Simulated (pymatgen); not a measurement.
# SrCd: X-ray and neutron lines compared

SrCd (space group Pm3̄m, No. 221), with a = 4.003 Å. The two patterns below are simulations from the same structure, for X-rays of 1 Å and neutrons of 1.494 Å (without magnetic scattering). The axis d doesn’t depend on the wavelength, so lines of the same planes stand at the same place.

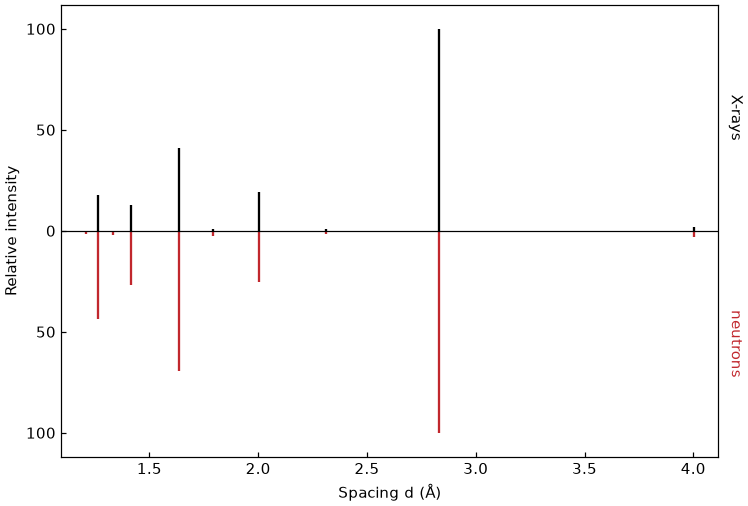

(110), at d = 2.830 Å, is the strongest line with both in the range shown. (211) goes from 41 % with X-rays to 69 % with neutrons. X-rays scatter from electrons, so Cd with 48 of them outweighs Sr with 38, and the atoms' scattering falls off towards small d. Neutrons scatter from nuclei, without such a fall-off, and with scattering lengths that have nothing to do with the number of electrons: 4.9 fm for Cd and 7.0 fm for Sr. The X-ray pattern was computed with the atoms at rest, the neutron pattern with B factors of 0.3 to 0.4 Å². Both patterns are scaled to their strongest line in the range shown, and some weak lines are left out.

Run times and hardware (pymatgen, SrCd), all on 1 thread of Arm Neoverse V1, shared host:

| run | wall time |
| --- | --- |
| X-ray powder pattern | 1.4 s |
| neutron powder pattern | 1.4 s |
